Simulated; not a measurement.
**Run report: YRu2Si2, single-point calculation**

System: YRu2Si2 (5 atoms in the cell).
Method: DFT PBEsol, scalar-relativistic, plane waves, PAW, no spin polarisation.

The structure derives from an entry of the Crystallography Open Database. It belongs to a series of runs on one base structure; here: the database's cell and atoms. Figures and captions count atoms from 1; the log counts them from 0 in places.

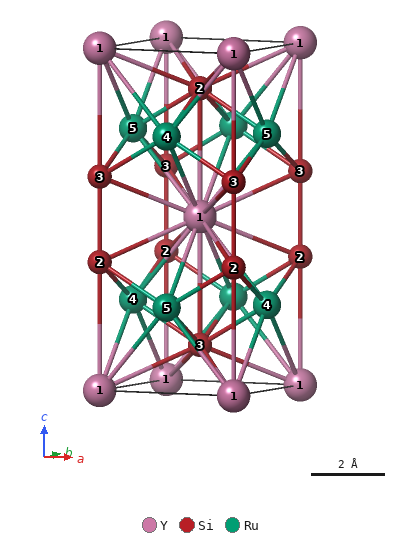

The structure as given in the input (ball-and-stick view of the cell 2 times as large as that of the calculation, set on its symmetry axes, seen at an oblique angle; atoms are numbered from 1 in the order of the input). An atom can appear more than once, as a periodic image.

Summary:

| quantity | value |
| --- | --- |
| outcome | converged |
| space group (tolerance 0.01 Å) | I4/mmm (139) |
| electrons treated | 51 |
| free energy | −16675.6513 eV |
| Fermi energy | 14.578 eV |
| gap on the k-point mesh | none (metallic) |
| pressure | −3.98 GPa |
| largest force (length of the vector) | 1.180 eV/Å |
| hardware | 1 thread of Arm Neoverse V1, 24 GiB of memory available, shared host |
| wall time | 30 s |
| peak memory | 0.58 GiB |

Input:
```yaml
crystal:
  lattice:
    - [-2.07785, 2.07785, 4.76855]
    - [2.07785, -2.07785, 4.76855]
    - [2.07785, 2.07785, -4.76855]
  atoms:
    - { symbol: "Y", position: [0.0, 0.0, 0.0] }
    - { symbol: Si, position: [0.375, 0.375, 0.0] }
    - { symbol: Si, position: [0.625, 0.625, 0.0] }
    - { symbol: Ru, position: [0.75, 0.25, 0.5] }
    - { symbol: Ru, position: [0.25, 0.75, 0.5] }
basis:
  ecutwfc: 420
kpoints:
  mp_grid: { grid: [12, 12, 12] }
hamiltonian:
  xc: pbesol
scf:
  occupations: { method: gaussian, width: 0.1 }
output:
  forces: true
  stress: true
  eigenvalues: true
  populations: true
  write_density: true
  write_potential: true
  elf: true
  volumetric_format: npy
```

Launched with:
```bash
dft run input.yaml --threads 1 --pin off --max-ram 2560MiB --backend cpu --events-out ev --progress --plain --runs-dir out
```

The program's output:
```
Engine: dft, aarch64-unknown-linux-gnu
Pseudopotentials: kind: paw
Pseudopotential: Y, paw, valence charge 11, recommended cutoff 420 eV (normal), Y.paw
Pseudopotential: Si, paw, valence charge 4, recommended cutoff 420 eV (normal), Si.paw
Pseudopotential: Ru, paw, valence charge 16, recommended cutoff 420 eV (normal), Ru.paw
Functional definition: PBEsol
  exchange = pbesol_x
  correlation = pbesol_c
Crystal: 5 atoms, lattice volume = 82.352 Å³
Basis set: ecut = 420 eV, 1635 PW (Γ), exchange–correlation on 80×80×80 points (8 copies of the dense FFT grid, shifted against one another)
Bands: 31, of which v1, the nominal top of the filled ones, is band 26 counted from 1 (25 counted from 0)
Symmetry: 16 space group operations
Space group: I4/mmm (ITA 139), of the structure as read, at distance tolerance 4.4e-5 Å
k-points: 163 of 1728
Non-local potential: Y, projectors of the file, l = 0: 3, l = 1: 2, l = 2: 2, l = 3: 1
Non-local potential: Si, projectors of the file, l = 0: 2, l = 1: 2, l = 2: 2
Non-local potential: Ru, projectors of the file, l = 0: 3, l = 1: 2, l = 2: 2, l = 3: 1
PAW form: soft (Blöchl's): semilocal exchange-correlation on the pseudo side does not see the compensation charge
PAW frozen core: Y, regenerated for the run's functional, and the local potential with it (the file was generated under x = pbe(κ = 0.804, μ = 0.2195149727645171), c = pbe(β = 0.06672455060314922))
PAW frozen core: Si, regenerated for the run's functional, and the local potential with it (the file was generated under x = pbe(κ = 0.804, μ = 0.2195149727645171), c = pbe(β = 0.06672455060314922))
PAW frozen core: Ru, regenerated for the run's functional, and the local potential with it (the file was generated under x = pbe(κ = 0.804, μ = 0.2195149727645171), c = pbe(β = 0.06672455060314922))
PAW one-centre angular grid: Y, 590 points (default); XC on 64 Gauss nodes
PAW one-centre angular grid: Si, 110 points (default); XC on 64 Gauss nodes
PAW one-centre angular grid: Ru, 590 points (default); XC on 64 Gauss nodes
Initial density: superposition of atomic densities (neutral atoms: chi_scale 0, normalization atom), corrected by the library's trained network
Initial wavefunctions: pseudopotential atomic-orbital guess
Functional: x = pbesol(κ = 0.804, μ = 0.12345679012345678), c = pbesol(β = 0.046)
SCF iter   1: F=—  HF=-16675.658811 eV  |F-HF|=—  |Δ(HF+E_count)|=         —  Δρ=6.64e-3  dr2=4.24e-2  ethr=1.77e-3  ⟨swp⟩=5.5  Hψ=20011  notcnv=0
preconditioner: auto → Kerker (q_TF=auto, 2.519 Å⁻¹)  [metal: Δε(μ)=0.015 eV  Ē_g=9.119 eV  σ=0.100 eV  W_gap=0.08  n_scr=30 (ndim 8)  ℏωp=23.5 eV  f_vac=0.000  D(μ)=2.88/eV (n_scr^D=30)]
SCF iter   2: F=—  HF=-16675.652911 eV  |F-HF|=—  |Δ(HF+E_count)|=   5.90e-3  Δρ=2.79e-3  dr2=7.74e-3  ethr=8.31e-5  ⟨swp⟩=1.0  Hψ=6358  notcnv=0
SCF iter   3: F=—  HF=-16675.651392 eV  |F-HF|=—  |Δ(HF+E_count)|=   1.52e-3  Δρ=5.53e-4  dr2=3.59e-4  ethr=1.52e-5  ⟨swp⟩=2.0  Hψ=6645  notcnv=0
SCF iter   4: F=—  HF=-16675.651310 eV  |F-HF|=—  |Δ(HF+E_count)|=   8.20e-5  Δρ=1.41e-4  dr2=1.73e-5  ethr=7.04e-7  ⟨swp⟩=2.0  Hψ=7258  notcnv=0
SCF iter   5: F=—  HF=-16675.651308 eV  |F-HF|=—  |Δ(HF+E_count)|=   2.02e-6  Δρ=3.70e-5  dr2=1.29e-6  ethr=3.39e-8  ⟨swp⟩=2.3  Hψ=8593  notcnv=0
SCF iter   6: F=-16675.651307 eV  HF=-16675.651307 eV  |F-HF|=4.91e-8  |Δ(HF+E_count)|=   2.22e-7  Δρ=9.09e-6  dr2=8.65e-8  ethr=1.96e-10  ⟨swp⟩=11.4  Hψ=36505  notcnv=0
SCF 1 converged in 6 iterations: F = -16675.651307 eV  dr2 = 8.65e-8
  greatest PAW one-centre occupation: 0.999 electrons in one spin orbital (limit 2), on the Ru atom at site 4 (counted from 0), in its partial waves of l = 0
```

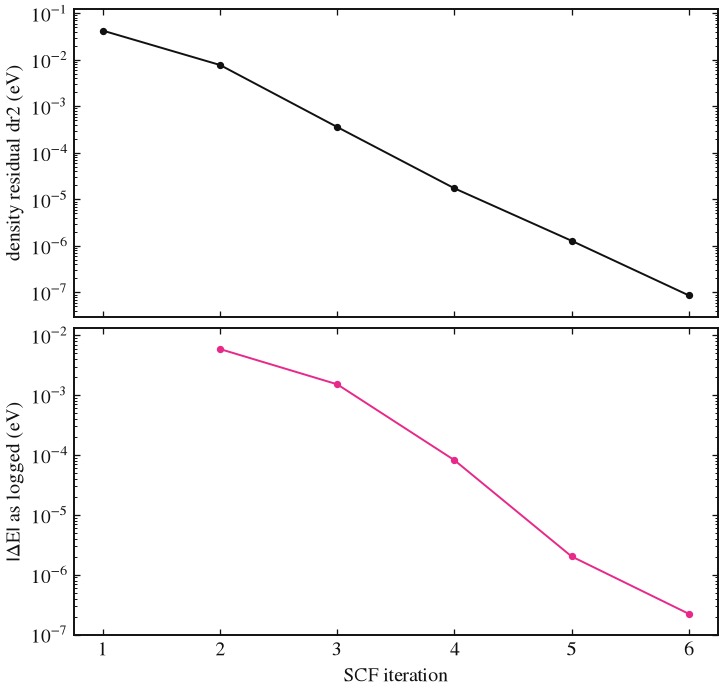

Convergence of the self-consistent field: density residual dr2 and size of the energy change against the SCF iteration. The residual falls at every step.

```
SCF converged after 6 iterations
Free energy (F): -16675.651307 eV
Harris-Foulkes:  -16675.651307 eV  (|F-HF|=4.91e-8)
Internal energy: -16675.636931 eV  (E = F + TS)
E sigma→0 (E₀):  -16675.644119 eV
Entropy (-TS):   -0.014377 eV (-2.875 meV/atom)
Fermi energy:    14.578047 eV
--- Per-component energies (eV) ---
  E_band       = -353.509264
  E_kinetic    = 1424.422823
  E_local      = -4556.243062  (includes V_loc(G=0)·N_el)
  E_nonlocal   = 793.813908
  E_hartree    = 1633.088328
  E_xc         = -664.821535
  E_vxc        = -775.475078  (∫ρ·V_xc dr)
  E_paw        = -10571.407861  (= ΣΔE_a)
  E_vpaw       = -506.184911  (= ΣTr[D̂ρ^β])
  E_aug_tail   = -0.000354  (compensation charges beyond the density's cutoff)
  E_ewald      = -4735.207664
  E_core_change = 0.718486  (= ΣΔE_core)
  E_smearing   = -0.014377  (= −TS)
  E_closure    = 0.000000  (closes the sum)
  Σ components = -16675.651307   (vs F -16675.651307, Δ=0.00e0)
--- Forces (eV/Å), atoms counted from 1 ---
  atom   1  Y      0.00000000     0.00000000     0.00000000
  atom   2  Si     0.00000000    -0.00000000    -1.17958790
  atom   3  Si     0.00000000    -0.00000000     1.17958790
  atom   4  Ru     0.00000000     0.00000000     0.00000000
  atom   5  Ru    -0.00000000     0.00000000     0.00000000
  max |Σ_I F_I| component: 2.26e-17 eV/Å
--- Stress (GPa, compression-positive) ---
       -5.091401       0.000000       0.000000
        0.000000      -5.091401       0.000000
       -0.000000      -0.000000      -1.748796
  P = ⅓ Tr σ = -3.9772 GPa (-39.772 kbar)
--- Band table (eV; the first three rows and the last of 163) ---
  k-point 0: bands = ["-57.3445", "-57.3049", "-27.5452", "-27.5452", "-27.5048", "-27.3485", "-27.3261", "-27.3261", "-27.2955", "-7.5700", "-7.5700", "-7.4814", "4.2278", "7.5086", "8.9914", "10.7134", "10.7134", "10.9362", "12.7574", "13.0992", "13.0992", "13.8323", "13.9465", "14.3179", "14.3179", "14.3970", "14.7527", "16.1377", "17.5679", "17.5679", "17.5976"]
  k-point 1: bands = ["-57.3431", "-57.3063", "-27.5473", "-27.5292", "-27.5061", "-27.3467", "-27.3413", "-27.3246", "-27.2972", "-7.5767", "-7.5746", "-7.4807", "4.3433", "7.5574", "9.1084", "10.4749", "10.7856", "11.0951", "12.3691", "12.8505", "13.5239", "13.6789", "13.9360", "14.2372", "14.2820", "14.3071", "14.6587", "16.2520", "16.5750", "17.8120", "18.0939"]
  k-point 2: bands = ["-57.3395", "-57.3098", "-27.5532", "-27.5119", "-27.4855", "-27.3806", "-27.3415", "-27.3205", "-27.3019", "-7.5938", "-7.5870", "-7.4790", "4.6575", "7.6878", "9.3598", "10.1480", "10.9867", "11.3610", "11.9836", "12.0884", "13.5671", "13.7884", "13.8875", "13.9883", "14.0372", "14.2662", "14.5163", "15.9764", "16.4601", "18.2224", "18.4043"]
  k-point 162: bands = ["-57.3445", "-57.3049", "-27.5588", "-27.5453", "-27.5453", "-27.3261", "-27.3261", "-27.2950", "-27.2931", "-7.5667", "-7.5667", "-7.5034", "5.2448", "6.0288", "9.2714", "10.7574", "10.7574", "11.0238", "12.0403", "12.1888", "12.4172", "12.4172", "14.6945", "15.0391", "15.0391", "15.7187", "16.1372", "17.0632", "17.1885", "18.1401", "18.7432"]
--- Löwdin populations: 5 sites ---
  site symbol       q [e]
     0      Y     10.4762
     1     Si      4.0800
     2     Si      4.0800
     3     Ru     16.0042
     4     Ru     16.0042
  spilling = 0.006968 (of n_electrons = 51.000000)
```

File populations.tsv:
```
# site	symbol	l	j	q
# orbitals = lowdin
# n_electrons = 51.000000
# spilling = 0.006968
0	Y	0_4S	-	1.966254
0	Y	0_5S	-	0.474509
0	Y	1_4P	-	5.984281
0	Y	2_4D	-	2.051154
1	Si	0_3S	-	1.204061
1	Si	1_3P	-	2.875947
2	Si	0_3S	-	1.204061
2	Si	1_3P	-	2.875947
3	Ru	0_4S	-	1.935593
3	Ru	0_5S	-	0.547488
3	Ru	1_4P	-	5.982757
3	Ru	2_4D	-	7.538374
4	Ru	0_4S	-	1.935593
4	Ru	0_5S	-	0.547488
4	Ru	1_4P	-	5.982757
4	Ru	2_4D	-	7.538374
```

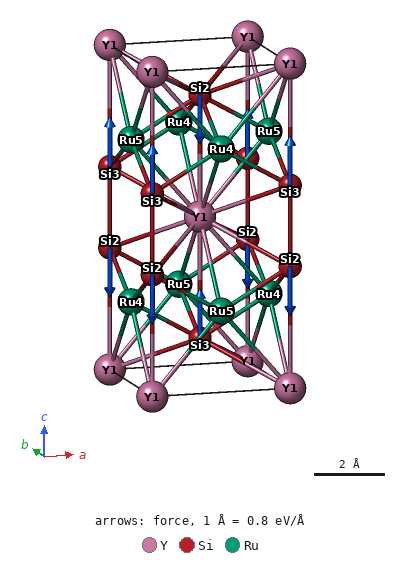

Forces on the atoms as blue arrows (ball-and-stick view of the cell 2 times as large as that of the calculation, set on its symmetry axes, seen slightly off an axis; atoms are numbered from 1 in the order of the input). The largest act on Si2, Si3 (1.18 eV/Å). The geometry is not a stationary point of this energy.

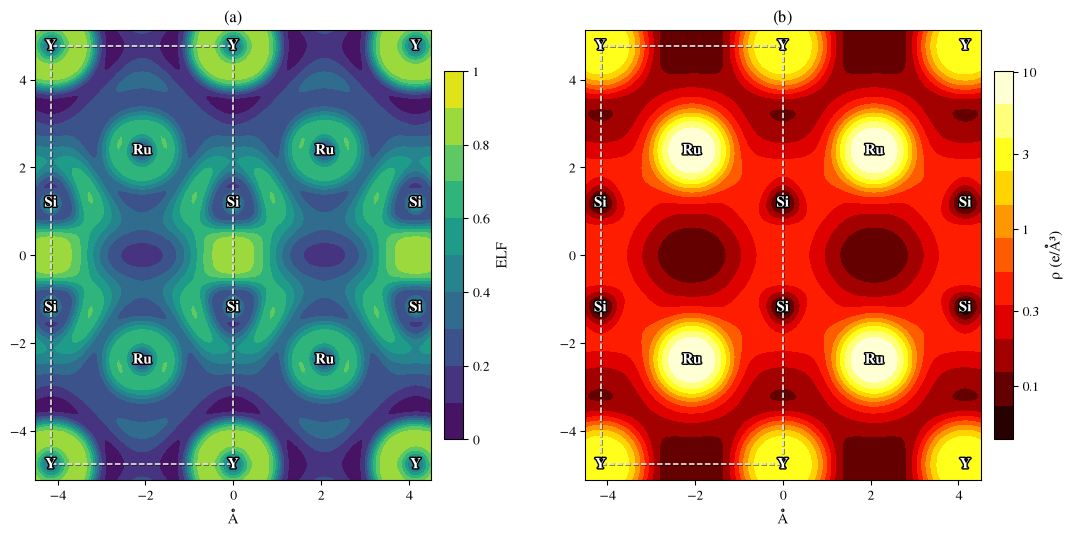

(a) ELF; (b) valence charge density (pseudo) on the (010) plane of the conventional cell. Si–Si (2.38 Å): ρ is about 0.49 e/Å³ halfway, a local maximum along the line; the ELF peaks at about 0.90 between the atoms, which marks a shared electron pair. Si–Ru (2.40 Å): ρ is about 0.56 e/Å³ halfway; the ELF is about 0.45 at the midpoint. Y–Ru (3.16 Å): the density is about 0.17 e/Å³ at the midpoint; the ELF is about 0.20 at the midpoint (no localised pair between them). Y–Si (3.58 Å): ρ at the midpoint is about 0.13 e/Å³; the ELF is about 0.20 at the midpoint and 0.05 at its lowest between the atoms; no shared pair; the contact is polar. Away from the nuclei the density in this plane falls to 0.08 e/Å³ at its lowest. The strong features right at Y and Ru lie inside the PAW spheres (semicore, d or f shells) and say nothing about bonding. The fields are those of the smooth PAW valence density.
